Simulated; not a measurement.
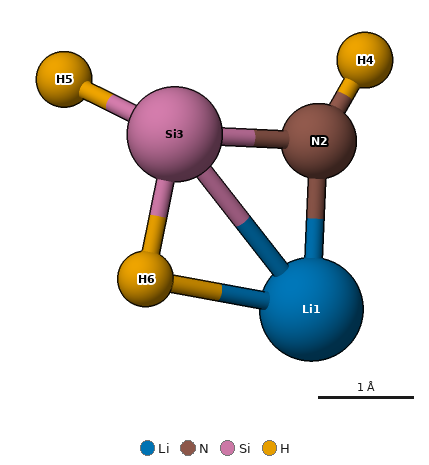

*The structure (ball-and-stick view, seen at a tilt; atoms are numbered from 1 in the order of the input). Sticks mark near contacts.*

Bond lengths as drawn: H–Li 1.97 Å, H–N 1.01 Å, H–Si 1.51 to 1.55 Å, Li–N 1.77 Å, Li–Si 2.48 Å and N–Si 1.69 Å.

## LiSiNH3: single-point calculation

LiSiNH3, multiplicity 2, computed with UKS B3LYP-D4/def2-TZVPP.

The geometry is a minimum found at another level. The geometry comes from this level: PBE0-D4/def2-TZVP.

Input file
```yaml
crystal:
  periodic: [false, false, false]
  atoms:
    - {symbol: Li, position_ang: [-1.337263, -0.535146, 0.986996]}
    - {symbol: N, position_ang: [-0.230446, -0.900441, -0.348973]}
    - {symbol: Si, position_ang: [0.772492, 0.385773, 0.075087]}
    - {symbol: H, position_ang: [-0.019768, -1.449239, -1.167828]}
    - {symbol: H, position_ang: [0.852324, 1.589391, -0.836662]}
    - {symbol: H, position_ang: [-0.037338, 0.909662, 1.291379]}
basis:
  gaussian: {orbitals: def2-TZVPP}
magnetization: {spin_polarized: true, initial_magnetization: 1}
hamiltonian: {xc: {name: B3LYP}, dispersion: d4}
```

Command:
```bash
dft run in.yaml --threads 2 --pin off --events-out ev --progress --plain --max-ram 4352MiB
```

What the program printed
```
Functional definition: B3LYP
  name "B3LYP"
  cite "Stephens, Devlin, Chabalowski & Frisch, J. Phys. Chem. 98, 11623 (1994) doi:10.1021/j100096a001"
  cite "Becke, Phys. Rev. A 38, 3098 (1988) doi:10.1103/PhysRevA.38.3098"
  cite "Lee, Yang & Parr, Phys. Rev. B 37, 785 (1988) doi:10.1103/PhysRevB.37.785"
  cite "Vosko, Wilk & Nusair, Can. J. Phys. 58, 1200 (1980) doi:10.1139/p80-159"
  parameter a0 = 0.2
  parameter ax = 0.72
  parameter ac = 0.81
  exchange = (1 - a0 - ax)*slater_x + ax*b88_x + a0*exact_x
  correlation = (1 - ac)*vwn_rpa_c + ac*lyp_c
768 factors; their error is unknown
mean field evaluation 1: about -9610.1383 eV, gradient 5.6e1 eV
mean field evaluation 2: about -9524.8199 eV, gradient 1.0e2 eV
mean field evaluation 4: about -9622.4599 eV, gradient 5.8e0 eV
mean field evaluation 8: about -9622.6519 eV, gradient 2.0e-1 eV
mean field evaluation 16: about -9622.6639 eV, gradient 3.9e-4 eV
mean field -9622.66391875 eV, -353.6263765382 hartree, gradient 5.3e-5 eV, S^2 0.755004; 0 other end points of the search recorded, 0 dependent functions left out
reference -9622.66416221 eV, -353.6263854853 hartree; 14, 13 occupied and 120, 121 virtual orbitals, 768 factors
Total energy: -9622.81818280 eV, -353.6320456374 hartree
```

Results in brief

```csv
quantity,value
outcome,converged
total energy,−9622.8182 eV
mean-field energy,−9622.6642 eV
dispersion energy,−0.1540 eV
⟨S²⟩,0.755
SCF solution under orbital rotations,stable
hardware,"2 threads of Intel Xeon, 11 GiB of memory available, shared host"
wall time,1.2 s (CPU time 2.3 s)
peak memory,0.26 GiB
```
